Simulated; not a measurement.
# CH₂ (singlet): inputs that go wrong at distance C1–H2 = 2.936 Å

2 inputs are run for CH₂ (singlet) as typed; the log has to tell whether the result can be used and what must change.

Computed with an electronic-structure code, Gaussian basis. Level: the settings change from run to run.

21 further runs of the same task are left out: 15 that didn't finish, 6 set aside as unsound or not needed.

## Step 1: The geometry

The geometry derives from a PBE0/def2-TZVP stationary point (not a proven minimum). One bond is set to the value named and the two fragments are kept rigid.

3 atoms, charge 0, spin multiplicity 1.

Atoms are counted from 1 here; the program's logs count them from 0.

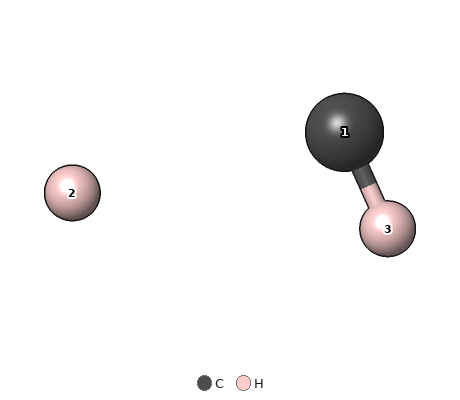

The structure; carbon dark grey, hydrogen pink; atoms are numbered from 1 in the order of the file.

## Step 2: Try 1

in.yaml reads:

```yaml
crystal:
  periodic: [false, false, false]
  atoms:
    - {symbol: C, position_ang: [0.000000, -0.183886, 0.101539]}
    - {symbol: H, position_ang: [0.000000, 1.671892, -2.173584]}
    - {symbol: H, position_ang: [0.000000, 0.519308, 0.963632]}
basis:
  gaussian: {orbitals: STO-3G}
magnetization: {spin_polarized: true, initial_magnetization: 8}
correlation: {method: ccsdt, electrons: valence}
accuracy: high
scf: {lower_state_search: light}
```

Started as:

```console
> dft run in.yaml --threads 1 --pin off --events-out ev --progress --plain --max-ram 2393MiB
```

The program printed:

```text
Functional definition: HF
  name "HF"
  cite "Fock, Z. Phys. 61, 126 (1930) doi:10.1007/BF01340294"
  parent pbe
  exchange = exact_x
  correlation = 0
92 factors; integrals over basis functions are off by at most 4.3e-9 eV
Error: 8 electrons of one spin do not fit in 7 independent orbitals
```

Run time: 0.06 s. Hardware: 1 thread of Arm Neoverse V2, shared host.

Diagnosis: The run was refused. Far too many unpaired electrons are asked for. Fix: set initial_magnetization to that of the wanted state.

## Step 3: Try 2

in.yaml reads:

```yaml
crystal:
  periodic: [false, false, false]
  atoms:
    - {symbol: C, position_ang: [0.000000, -0.183886, 0.101539]}
    - {symbol: H, position_ang: [0.000000, 1.671892, -2.173584]}
    - {symbol: H, position_ang: [0.000000, 0.519308, 0.963632]}
basis:
  gaussian: {orbitals: aug-cc-pVDZ, fitting: {mean_field: def2-universal-jkfit}}
correlation: {method: fic_mrcisd_q, electrons: outside_noble_gas, active_space: {window: {electrons: 2, orbitals: 2}, places: [1, 2]}}
```

Launched as before.

The program printed:

```text
Error: invalid value for `correlation.active_space`: name one of window, places and ras
```

Run time: 0.03 s. Hardware: 1 thread of Arm Neoverse V2, shared host.

What is wrong: The run was refused. The active space is defined twice. Cure: keep one definition.

## Step 4: Summary

```tsv
try	level	ended	cause	time
1	CCSDT on UHF/STO-3G	refused	far too many unpaired electrons are asked for	0.06 s
2	MRCISD+Q(2,2)/aug-cc-pVDZ	refused	the active space is defined twice	0.03 s
```

2 refused.
